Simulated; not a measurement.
## InCu$_{2}$: geometry relaxation

The run: geometry relaxation of InCu$_{2}$ (P6₃/mmc, 6 atoms in the cell). Method and program: DFT PBEsol, scalar-relativistic, plane waves, PAW, no spin polarisation.

The structure derives from an entry of the Crystallography Open Database. It belongs to a series of runs on one base structure; here: volume × 0.91, shape and atoms relaxed. Figures and captions count atoms from 1; the log counts them from 0 in places.

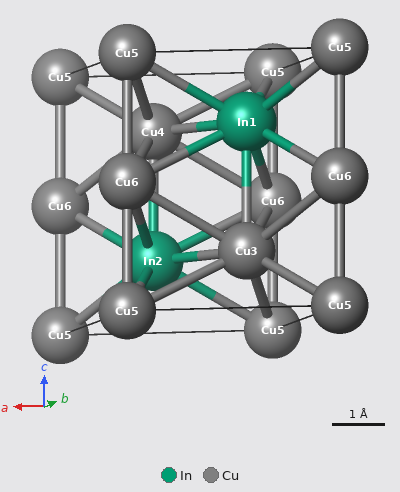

Figure 1. The structure as given in the input (ball-and-stick view of the cell of the calculation, seen at an oblique angle; atoms are numbered from 1 in the order of the input). An atom can appear more than once, as a periodic image.

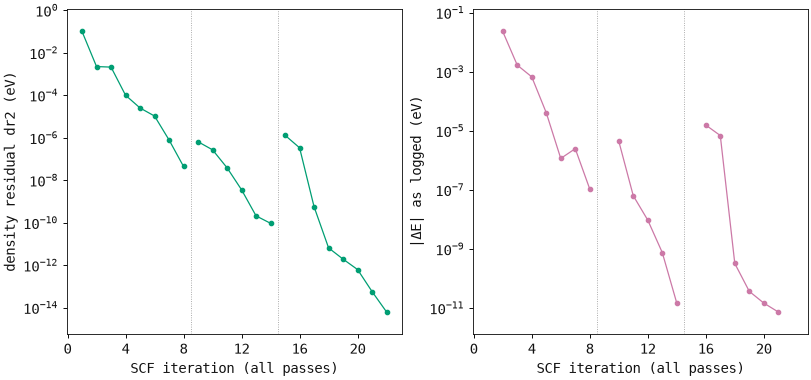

Figure 2. Convergence of the self-consistent field: density residual dr2 and size of the energy change against the SCF iteration. The dotted lines part the SCF passes of the relaxation: geometry steps, rejected trials and re-solves on a re-selected basis. The passes take 8, 6 and 8 iterations.

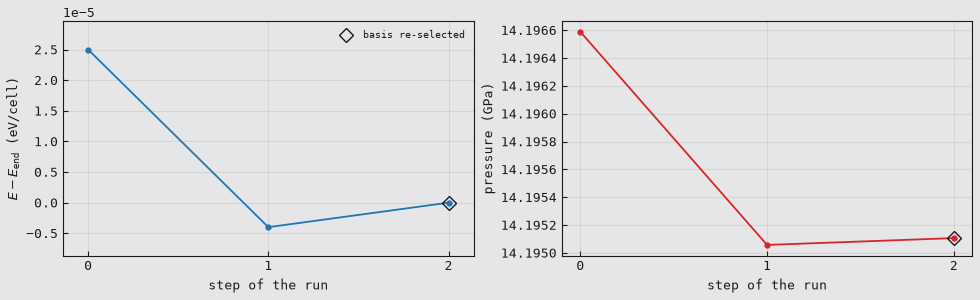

Figure 3. Progress of the relaxation, step by step (the first geometry is step 0 here and step 1 in the log). After 1 geometry step the energy has fallen by next to nothing (0.0 meV per cell of the calculation). All forces vanish by symmetry, so only the cell relaxes. The pressure goes from 14.20 to 14.20 GPa. The atoms keep their places relative to the cell (all moves are under 0.005 Å). The space group stays P6_3/mmc (No. 194). A last SCF at the same geometry on a re-selected plane-wave basis shifts the energy by +0.0 meV per cell of the calculation. (Atoms are counted from 1 in the order of the input.)

These pictures come from the run below.

## Input
```yaml
crystal:
  lattice:
    - [4.2574389468, 0.0, 0.0]
    - [-2.1287194734, 3.687050283, 0.0]
    - [0.0, 0.0, 5.0940067437]
  atoms:
    - { symbol: In, position: [0.3333333333, 0.6666666667, 0.75] }
    - { symbol: In, position: [0.6666666667, 0.3333333333, 0.25] }
    - { symbol: Cu, position: [0.3333333333, 0.6666666667, 0.25] }
    - { symbol: Cu, position: [0.6666666667, 0.3333333333, 0.75] }
    - { symbol: Cu, position: [0.0, 0.0, 0.0] }
    - { symbol: Cu, position: [0.0, 0.0, 0.5] }
basis:
  ecutwfc: 420
kpoints:
  mp_grid: { grid: [12, 12, 8] }
hamiltonian:
  xc: pbesol
scf:
  occupations: { method: gaussian, width: 0.1 }
output:
  forces: true
  stress: true
  eigenvalues: true
relax:
  adjacent_minimum: "off"
  f_tol: 0.01
  max_steps: 30
  cell: { stress_tol: 0.1, fix: [volume] }
```

Command:
```bash
dft run input.yaml --threads 1 --pin off --max-ram 2560MiB --backend cpu --events-out ev --progress --plain --runs-dir out
```

## Output
```
Engine: dft, aarch64-unknown-linux-gnu
Pseudopotentials: kind: paw
Pseudopotential: In, paw, valence charge 13, recommended cutoff 420 eV (normal), In.paw
Pseudopotential: Cu, paw, valence charge 19, recommended cutoff 420 eV (normal), Cu.paw
Functional definition: PBEsol
  exchange = pbesol_x
  correlation = pbesol_c
Crystal: 6 atoms, lattice volume = 79.963 Å³
Basis set: ecut = 420 eV, 1559 PW (Γ), exchange–correlation on 60×60×72 points (8 copies of the dense FFT grid, shifted against one another)
Bands: 62, of which v1, the nominal top of the filled ones, is band 51 counted from 1 (50 counted from 0)
Symmetry: 24 space group operations
Space group: P63/mmc (ITA 194), of the structure as read, at distance tolerance 4.3e-5 Å
k-points: 95 of 1152
Non-local potential: In, projectors of the file, l = 0: 2, l = 1: 2, l = 2: 2, l = 3: 2
Non-local potential: Cu, projectors of the file, l = 0: 3, l = 1: 2, l = 2: 3, l = 3: 1
PAW form: soft (Blöchl's): semilocal exchange-correlation on the pseudo side does not see the compensation charge
PAW frozen core: In, regenerated for the run's functional, and the local potential with it (the file was generated under x = pbe(κ = 0.804, μ = 0.2195149727645171), c = pbe(β = 0.06672455060314922))
PAW frozen core: Cu, regenerated for the run's functional, and the local potential with it (the file was generated under x = pbe(κ = 0.804, μ = 0.2195149727645171), c = pbe(β = 0.06672455060314922))
PAW one-centre angular grid: In, 590 points (default); XC on 64 Gauss nodes
PAW one-centre angular grid: Cu, 590 points (default); XC on 64 Gauss nodes
Initial density: superposition of atomic densities (neutral atoms: chi_scale 0, normalization atom), corrected by the library's trained network
Initial wavefunctions: pseudopotential atomic-orbital guess
Functional: x = pbesol(κ = 0.804, μ = 0.12345679012345678), c = pbesol(β = 0.046)
SCF iter   1: F=—  HF=-37405.179363 eV  |F-HF|=—  |Δ(HF+E_count)|=         —  Δρ=1.51e-2  dr2=9.92e-2  ethr=1.77e-3  ⟨swp⟩=5.9  Hψ=21139  notcnv=0  defer=67
preconditioner: auto → Kerker (q_TF=auto, 2.841 Å⁻¹)  [metal: Δε(μ)=0.040 eV  Ē_g=12.946 eV  σ=0.100 eV  W_gap=0.22  n_scr=22 (ndim 8)  ℏωp=34.7 eV  f_vac=0.000  D(μ)=1.09/eV (n_scr^D=2)]
SCF iter   2: F=—  HF=-37405.156597 eV  |F-HF|=—  |Δ(HF+E_count)|=   2.28e-2  Δρ=2.02e-3  dr2=2.22e-3  ethr=9.72e-5  ⟨swp⟩=2.0  Hψ=9553  notcnv=0  defer=424
SCF iter   3: F=—  HF=-37405.154941 eV  |F-HF|=—  |Δ(HF+E_count)|=   1.66e-3  Δρ=1.88e-3  dr2=2.09e-3  ethr=2.18e-6  ⟨swp⟩=2.0  Hψ=9907  notcnv=0  defer=424
SCF iter   4: F=—  HF=-37405.154277 eV  |F-HF|=—  |Δ(HF+E_count)|=   6.64e-4  Δρ=3.47e-4  dr2=9.93e-5  ethr=2.05e-6  ⟨swp⟩=2.0  Hψ=7711  notcnv=0  defer=424
SCF iter   5: F=—  HF=-37405.154317 eV  |F-HF|=—  |Δ(HF+E_count)|=   4.06e-5  Δρ=2.14e-4  dr2=2.49e-5  ethr=9.74e-8  ⟨swp⟩=2.0  Hψ=7649  notcnv=0  defer=424
SCF iter   6: F=—  HF=-37405.154316 eV  |F-HF|=—  |Δ(HF+E_count)|=   1.15e-6  Δρ=1.17e-4  dr2=1.04e-5  ethr=2.44e-8  ⟨swp⟩=2.0  Hψ=9909  notcnv=0  defer=424
SCF iter   7: F=—  HF=-37405.154314 eV  |F-HF|=—  |Δ(HF+E_count)|=   2.46e-6  Δρ=2.32e-5  dr2=7.80e-7  ethr=1.02e-8  ⟨swp⟩=2.0  Hψ=6659  notcnv=0  defer=424
SCF iter   8: F=-37405.154314 eV  HF=-37405.154314 eV  |F-HF|=4.03e-8  |Δ(HF+E_count)|=   1.06e-7  Δρ=5.42e-6  dr2=4.39e-8  ethr=9.80e-11  ⟨swp⟩=7.7  Hψ=29085  notcnv=0
SCF 1 converged in 8 iterations: F = -37405.154314 eV  dr2 = 4.39e-8
  greatest PAW one-centre occupation: 1.000 electrons in one spin orbital (limit 2), on the Cu atom at site 5 (counted from 0), in its partial waves of l = 0
relax step   1: F+E_penalty+E_count = -37405.15431360 eV  Δ(F+E_penalty+E_count) = +0.000e0 eV  max|allowed force component| = 2.961e-16 eV/Å  Δτ_max = 0.0000 Å  P = +14.197 GPa  Ω = 79.963 Å³  fix = [volume]  reactions: volume +14.197 GPa  (8 SCF iters, dr2 threshold 1.00e-7 eV, accepted)
Initial density: handed on by an earlier stage of this run
Initial wavefunctions: those handed on with the density
iter 1 solved again at ethr=5.66e-10 eV; its pass at ethr=3.10e-3 eV (dr2=5.77e-7 eV) is discarded
SCF iter   1: F=—  HF=-37405.154347 eV  |F-HF|=—  |Δ(HF+E_count)|=         —  Δρ=3.41e-5  dr2=6.41e-7  ethr=5.66e-10  ⟨swp⟩=3.0  Hψ=27397  notcnv=0
preconditioner: auto → Kerker (q_TF=auto, 2.841 Å⁻¹)  [metal: Δε(μ)=0.036 eV  Ē_g=13.020 eV  σ=0.100 eV  W_gap=0.20  n_scr=22 (ndim 8)  ℏωp=34.7 eV  f_vac=0.000  D(μ)=1.10/eV (n_scr^D=2)]
SCF iter   2: F=—  HF=-37405.154343 eV  |F-HF|=—  |Δ(HF+E_count)|=   4.43e-6  Δρ=2.03e-5  dr2=2.67e-7  ethr=5.66e-10  ⟨swp⟩=1.0  Hψ=5890  notcnv=0
iter 3 did not close the SCF: its close was put off for the readings that it lacked (scf_convergence_deferred on its scf_iter line)
SCF iter   3: F=-37405.154343 eV  HF=-37405.154343 eV  |F-HF|=4.64e-8  |Δ(HF+E_count)|=   6.28e-8  Δρ=7.28e-6  dr2=3.81e-8  ethr=2.62e-10  ⟨swp⟩=2.5  Hψ=9248  notcnv=0
iter 4 did not close the SCF: its close was put off for the readings that it lacked (scf_convergence_deferred on its scf_iter line)
SCF iter   4: F=-37405.154343 eV  HF=-37405.154343 eV  |F-HF|=2.15e-9  |Δ(HF+E_count)|=   9.40e-9  Δρ=2.80e-6  dr2=3.51e-9  ethr=3.73e-11  ⟨swp⟩=2.0  Hψ=7840  notcnv=0
iter 5 did not close the SCF: its close was put off for the readings that it lacked (scf_convergence_deferred on its scf_iter line)
SCF iter   5: F=-37405.154343 eV  HF=-37405.154343 eV  |F-HF|=1.96e-10  |Δ(HF+E_count)|=  7.49e-10  Δρ=6.30e-7  dr2=2.08e-10  ethr=3.44e-12  ⟨swp⟩=2.0  Hψ=8076  notcnv=0
SCF iter   6: F=-37405.154343 eV  HF=-37405.154343 eV  |F-HF|=1.46e-10  |Δ(HF+E_count)|=  1.46e-11  Δρ=4.68e-7  dr2=9.27e-11  ethr=1.00e-12  ⟨swp⟩=1.8  Hψ=16772  notcnv=0
SCF 2 converged in 6 iterations: F = -37405.154343 eV  dr2 = 9.27e-11
relax step   2: F+E_penalty+E_count = -37405.15434277 eV  Δ(F+E_penalty+E_count) = -2.917e-5 eV  max|allowed force component| = 2.621e-16 eV/Å  Δτ_max = 0.0000 Å  P = +14.195 GPa  Ω = 79.963 Å³  energy of the carried Pulay correction = +5.391e-7 eV  fix = [volume]  reactions: volume +14.195 GPa  (6 SCF iters, dr2 threshold 6.42e-8 eV, accepted)
Initial wavefunctions: pseudopotential atomic-orbital guess (no wavefunctions were taken with the density)
iter 1 solved again at ethr=8.28e-9 eV; its pass at ethr=3.10e-3 eV (dr2=8.45e-6 eV) is discarded
SCF iter   1: F=—  HF=-37405.154316 eV  |F-HF|=—  |Δ(HF+E_count)|=         —  Δρ=2.80e-4  dr2=1.29e-6  ethr=8.28e-9  ⟨swp⟩=3.9  Hψ=38570  notcnv=0
preconditioner: auto → Kerker (q_TF=auto, 2.841 Å⁻¹)  [metal: Δε(μ)=0.037 eV  Ē_g=13.020 eV  σ=0.100 eV  W_gap=0.20  n_scr=22 (ndim 8)  ℏωp=34.7 eV  f_vac=0.000  D(μ)=1.10/eV (n_scr^D=2)]
SCF iter   2: F=—  HF=-37405.154332 eV  |F-HF|=—  |Δ(HF+E_count)|=   1.55e-5  Δρ=1.42e-4  dr2=3.33e-7  ethr=1.26e-9  ⟨swp⟩=1.0  Hψ=5890  notcnv=0
SCF iter   3: F=—  HF=-37405.154339 eV  |F-HF|=—  |Δ(HF+E_count)|=   6.85e-6  Δρ=1.14e-6  dr2=5.55e-10  ethr=3.27e-10  ⟨swp⟩=1.0  Hψ=5890  notcnv=0
iter 4 did not close the SCF: its close was put off for the readings that it lacked (scf_convergence_deferred on its scf_iter line)
SCF iter   4: F=-37405.154339 eV  HF=-37405.154339 eV  |F-HF|=0.00e0  |Δ(HF+E_count)|=  3.20e-10  Δρ=1.40e-7  dr2=6.46e-12  ethr=1.00e-12  ⟨swp⟩=2.0  Hψ=10616  notcnv=0
iter 5 did not close the SCF: its close was put off for the readings that it lacked (scf_convergence_deferred on its scf_iter line)
SCF iter   5: F=-37405.154339 eV  HF=-37405.154339 eV  |F-HF|=7.28e-12  |Δ(HF+E_count)|=  3.64e-11  Δρ=6.62e-8  dr2=1.91e-12  ethr=1.00e-12  ⟨swp⟩=1.0  Hψ=5890  notcnv=0
iter 6 did not close the SCF: its close was put off for the readings that it lacked (scf_convergence_deferred on its scf_iter line)
SCF iter   6: F=-37405.154339 eV  HF=-37405.154339 eV  |F-HF|=7.28e-12  |Δ(HF+E_count)|=  1.46e-11  Δρ=3.66e-8  dr2=6.17e-13  ethr=1.00e-12  ⟨swp⟩=1.0  Hψ=5890  notcnv=0
iter 7 did not close the SCF: its close was put off for the readings that it lacked (scf_convergence_deferred on its scf_iter line)
SCF iter   7: F=-37405.154339 eV  HF=-37405.154339 eV  |F-HF|=1.46e-11  |Δ(HF+E_count)|=  7.28e-12  Δρ=9.18e-9  dr2=5.66e-14  ethr=1.00e-12  ⟨swp⟩=1.0  Hψ=5890  notcnv=0
SCF iter   8: F=-37405.154339 eV  HF=-37405.154339 eV  |F-HF|=0.00e0  |Δ(HF+E_count)|=    0.00e0  Δρ=2.69e-9  dr2=6.21e-15  ethr=1.00e-12  ⟨swp⟩=1.1  Hψ=12300  notcnv=0
SCF 3 converged in 8 iterations: F = -37405.154339 eV  dr2 = 6.21e-15
relax step   3: F+E_penalty+E_count = -37405.15433860 eV  Δ(F+E_penalty+E_count) = +4.166e-6 eV  max|allowed force component| = 2.961e-16 eV/Å  Δτ_max = 0.0000 Å  P = +14.195 GPa  Ω = 79.963 Å³  fix = [volume]  reactions: volume +14.195 GPa  stress off target by 2.81e-2 GPa on what of the cell is left free  SCF on the basis re-selected at this cell (its energy is not comparable with the rows above)  (8 SCF iters)
basis re-selected at this cell: Δ(F+E_penalty+E_count) = +4.166e-6 eV, ΔP = +0.000 GPa vs the last step (what re-selecting the basis moved, of the pressure what is left beyond the Pulay correction that the steps carried, after the strain that the cell walked since its last selection, with what the two solves' SCF thresholds leave and, on support functions, any second-order correction that the steps lacked; it is no measure of the basis error at this ecutwfc). This SCF's stress stands 2.81e-2 GPa from its target on what of the cell is left free (relax.cell.stress_tol is 1.00e-1 GPa) and its largest allowed force component is 2.96e-16 eV/Å (relax.f_tol is 1.00e-2 eV/Å): within both
SCF converged after 8 iterations
Free energy (F): -37405.154339 eV
Harris-Foulkes:  -37405.154339 eV  (|F-HF|=0.00e0)
Internal energy: -37405.148846 eV  (E = F + TS)
E sigma→0 (E₀):  -37405.151593 eV
Entropy (-TS):   -0.005492 eV (-0.915 meV/atom)
Fermi energy:    17.709684 eV
--- Per-component energies (eV) ---
  E_band       = -1301.511357
  E_kinetic    = 1701.301142
  E_local      = -18829.329231  (includes V_loc(G=0)·N_el)
  E_nonlocal   = 2312.753214
  E_hartree    = 8301.992051
  E_xc         = -789.451818
  E_vxc        = -669.955037  (∫ρ·V_xc dr)
  E_paw        = -14682.535829  (= ΣΔE_a)
  E_vpaw       = -2420.266672  (= ΣTr[D̂ρ^β])
  E_aug_tail   = 0.001127  (compensation charges beyond the density's cutoff)
  E_ewald      = -15421.176116
  E_core_change = 1.296614  (= ΣΔE_core)
  E_smearing   = -0.005492  (= −TS)
  E_closure    = -0.000000  (closes the sum)
  Σ components = -37405.154339   (vs F -37405.154339, Δ=0.00e0)
--- Forces (eV/Å), atoms counted from 1 ---
  atom   1  In     0.00000000     0.00000000     0.00000000
  atom   2  In     0.00000000    -0.00000000     0.00000000
  atom   3  Cu    -0.00000000     0.00000000     0.00000000
  atom   4  Cu     0.00000000    -0.00000000     0.00000000
  atom   5  Cu     0.00000000    -0.00000000     0.00000000
  atom   6  Cu     0.00000000     0.00000000     0.00000000
  max |Σ_I F_I| component: 1.85e-17 eV/Å
--- Stress (GPa, compression-positive) ---
       14.209142      -0.000000       0.000000
        0.000000      14.209142       0.000000
        0.000000       0.000000      14.167033
  P = ⅓ Tr σ = 14.1951 GPa (141.951 kbar)
--- Band table (eV; the first three rows and the last of 95) ---
  k-point 0: bands = ["-95.6349", "-95.6349", "-95.2799", "-95.2750", "-53.1812", "-53.1802", "-53.1657", "-53.1657", "-53.1657", "-53.1657", "-52.8251", "-52.8135", "-52.8135", "-52.8086", "-52.8086", "-52.7655", "2.4835", "2.6329", "2.6329", "2.6350", "2.6792", "2.6792", "2.6905", "2.6905", "2.8877", "2.8877", "6.0832", "11.0480", "11.9272", "12.5886", "12.5886", "13.1026", "13.1906", "13.1906", "13.2874", "13.2874", "13.5313", "13.5313", "13.9164", "13.9164", "14.1369", "14.4916", "14.4916", "14.6442", "14.6442", "14.9304", "14.9304", "15.2884", "15.9700", "19.3479", "19.3479", "19.5578", "19.5578", "20.0776", "20.8268", "22.2547", "22.9174", "22.9174", "24.6106", "24.6188", "24.6188", "26.9353"]
  k-point 1: bands = ["-95.6349", "-95.6349", "-95.2797", "-95.2752", "-53.1812", "-53.1803", "-53.1657", "-53.1657", "-53.1657", "-53.1657", "-52.8228", "-52.8133", "-52.8133", "-52.8088", "-52.8088", "-52.7677", "2.4960", "2.6180", "2.6180", "2.6373", "2.6818", "2.6818", "2.7049", "2.7049", "2.8871", "2.8871", "6.1815", "10.4464", "12.2663", "12.5957", "12.5957", "13.1054", "13.1054", "13.1377", "13.3432", "13.3432", "13.4937", "13.4937", "13.9911", "13.9911", "14.1002", "14.4979", "14.4979", "14.6293", "14.6293", "14.9060", "14.9060", "15.0611", "16.5910", "19.4313", "19.4313", "19.6760", "19.6760", "20.1154", "20.8635", "22.0583", "22.6428", "22.6428", "24.0026", "24.0586", "24.0586", "27.6706"]
  k-point 2: bands = ["-95.6349", "-95.6349", "-95.2792", "-95.2757", "-53.1811", "-53.1804", "-53.1657", "-53.1657", "-53.1657", "-53.1657", "-52.8164", "-52.8128", "-52.8128", "-52.8093", "-52.8093", "-52.7742", "2.5292", "2.6035", "2.6035", "2.6396", "2.6602", "2.6602", "2.7501", "2.7501", "2.8818", "2.8818", "6.4772", "9.4669", "12.6191", "12.6191", "12.6218", "12.9738", "12.9738", "13.2108", "13.3948", "13.3948", "13.4402", "13.4402", "14.0296", "14.1467", "14.1467", "14.5186", "14.5186", "14.5883", "14.5883", "14.7791", "14.8378", "14.8378", "17.8968", "19.6796", "19.6796", "20.0190", "20.0190", "20.2342", "20.9624", "21.6414", "22.0162", "22.0162", "23.0806", "23.0856", "23.0856", "25.9508"]
  k-point 94: bands = ["-95.6349", "-95.6349", "-95.2775", "-95.2775", "-53.1810", "-53.1810", "-53.1659", "-53.1659", "-53.1656", "-53.1656", "-52.8113", "-52.8113", "-52.8109", "-52.8109", "-52.7952", "-52.7952", "2.6279", "2.6279", "2.6760", "2.6760", "2.6952", "2.6952", "2.7290", "2.7290", "2.7768", "2.7768", "10.4011", "10.4011", "11.3286", "11.3286", "12.0935", "12.0935", "13.1707", "13.1707", "13.5182", "13.5182", "13.5974", "13.5974", "13.7139", "13.7139", "14.1148", "14.1148", "14.3286", "14.3286", "14.5493", "14.5493", "14.7414", "14.7414", "14.9860", "14.9860", "15.4380", "15.4380", "24.3279", "24.3279", "24.6532", "24.6532", "24.7803", "24.7803", "25.5990", "25.5990", "25.7831", "25.7831"]
--- Relaxed structure (2 steps of the walk, 2 accepted, 1 SCFs on fresh bases) ---
  F+E_penalty+E_count = -37405.15433860 eV   max|allowed force component| = 2.961e-16 eV/Å   (the final SCF, on the basis selected at the relaxed cell)
  cell:  # Å, volume = 79.9626 Å³
    - [4.2583012849339585, 0.0, 0.0]
    - [-2.1291506424669793, 3.6877970897207253, 0.0]
    - [0.0, 0.0, 5.091943803027884]
  atoms:
    - { symbol: In, position: [0.3333333333333333, 0.6666666666666666, 0.7499999999999999] }
    - { symbol: In, position: [0.6666666666666665, 0.3333333333333333, 0.25] }
    - { symbol: Cu, position: [0.3333333333333333, 0.6666666666666666, 0.25] }
    - { symbol: Cu, position: [0.6666666666666665, 0.3333333333333333, 0.7499999999999999] }
    - { symbol: Cu, position: [5.826441131377657e-36, 7.254858207046132e-36, -9.99961152360664e-39] }
    - { symbol: Cu, position: [2.056706226484072e-36, 7.254858207046132e-36, 0.5] }
```

## Trajectory as extended XYZ (Å, eV, eV/Å), 3 frames, from step=1 to step=3
```
6
Lattice="4.2574 0.0000 0.0000 -2.1287 3.6871 0.0000 0.0000 0.0000 5.0940" Properties=species:S:1:pos:R:3:forces:R:3 step=1 energy=-37405.15431 pressure_GPa=14.20
In    0.0000    2.4580    3.8205    0.0000   0.0000   0.0000
In    2.1287    1.2290    1.2735    0.0000   0.0000   0.0000
Cu    0.0000    2.4580    1.2735    0.0000   0.0000   0.0000
Cu    2.1287    1.2290    3.8205    0.0000   0.0000   0.0000
Cu    0.0000    0.0000    0.0000    0.0000   0.0000   0.0000
Cu    0.0000    0.0000    2.5470    0.0000   0.0000   0.0000
6
Lattice="4.2583 0.0000 0.0000 -2.1292 3.6878 0.0000 0.0000 0.0000 5.0919" Properties=species:S:1:pos:R:3:forces:R:3 step=2 energy=-37405.15434 pressure_GPa=14.20
In    0.0000    2.4585    3.8190    0.0000   0.0000   0.0000
In    2.1292    1.2293    1.2730    0.0000   0.0000   0.0000
Cu    0.0000    2.4585    1.2730    0.0000   0.0000   0.0000
Cu    2.1292    1.2293    3.8190    0.0000   0.0000   0.0000
Cu    0.0000    0.0000    0.0000    0.0000   0.0000   0.0000
Cu    0.0000    0.0000    2.5460    0.0000   0.0000   0.0000
6
Lattice="4.2583 0.0000 0.0000 -2.1292 3.6878 0.0000 0.0000 0.0000 5.0919" Properties=species:S:1:pos:R:3:forces:R:3 step=3 energy=-37405.15434 pressure_GPa=14.20
In    0.0000    2.4585    3.8190    0.0000   0.0000   0.0000
In    2.1292    1.2293    1.2730    0.0000   0.0000   0.0000
Cu    0.0000    2.4585    1.2730    0.0000   0.0000   0.0000
Cu    2.1292    1.2293    3.8190    0.0000   0.0000   0.0000
Cu    0.0000    0.0000    0.0000    0.0000   0.0000   0.0000
Cu    0.0000    0.0000    2.5460    0.0000   0.0000   0.0000
```

## Results in brief

- outcome: converged
- space group (tolerance 0.01 Å): P6₃/mmc (194)
- electrons treated: 102
- free energy: −37405.1543 eV
- Fermi energy: 17.710 eV
- gap on the k-point mesh: none (metallic)
- pressure: 14.20 GPa
- final volume: 79.96 Å³
- largest force (length of the vector) at the end: under 0.001 eV/Å
- final cell: a = 4.258 Å, b = 4.258 Å, c = 5.092 Å, α = 90.00°, β = 90.00°, γ = 120.00°
- hardware: 1 thread of Arm Neoverse V2, 24 GiB of memory available, shared host
- wall time: 89 s
- peak memory: 0.61 GiB

The cell is under a pressure of 14.2 GPa at this level, so it is not at its equilibrium volume.
